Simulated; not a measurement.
# Electron bands of WSe₂, by element

Two layers of WSe₂, with a = 3.290 Å in the plane. A PBE calculation with spin–orbit coupling by the program (a plane-wave cutoff of 420 eV and 12 × 12 × 1 k-points). The size of the dots shows how much of each state lies on each element, as shares of the weight projected on atoms.

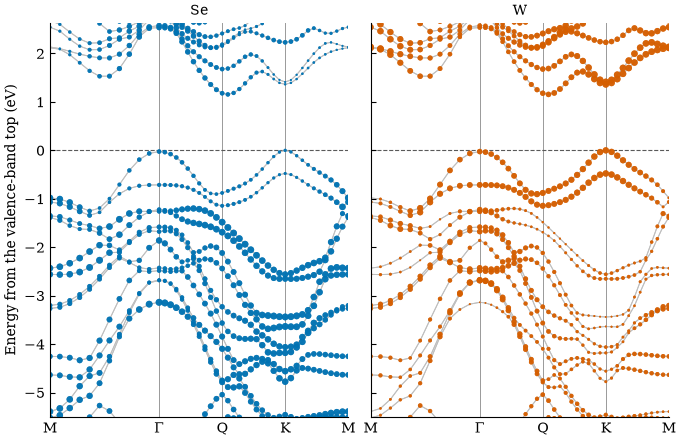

At the valence-band top, at K, 79 % of the weight lies on W and 21 % on Se. At the conduction-band bottom, between Q and K (about 9 % of the way from Q), 60 % of the weight lies on W and 40 % on Se. On the lines shown, the highest filled state is at K, the lowest empty one between Q and K (about 9 % of the way from Q). That makes an indirect gap of 1.16 eV. Vertical transitions start at 1.36 eV, at K. PBE as a rule gives too small a gap, so the measured one is probably larger.

Measured cost: 5.3 min on 4 threads of Arm Neoverse V1, shared host (SCF and bands, PBE+D3(BJ), spin-orbit, WSe2, 6 atoms, k-mesh 12×12×1, cutoff 420 eV).
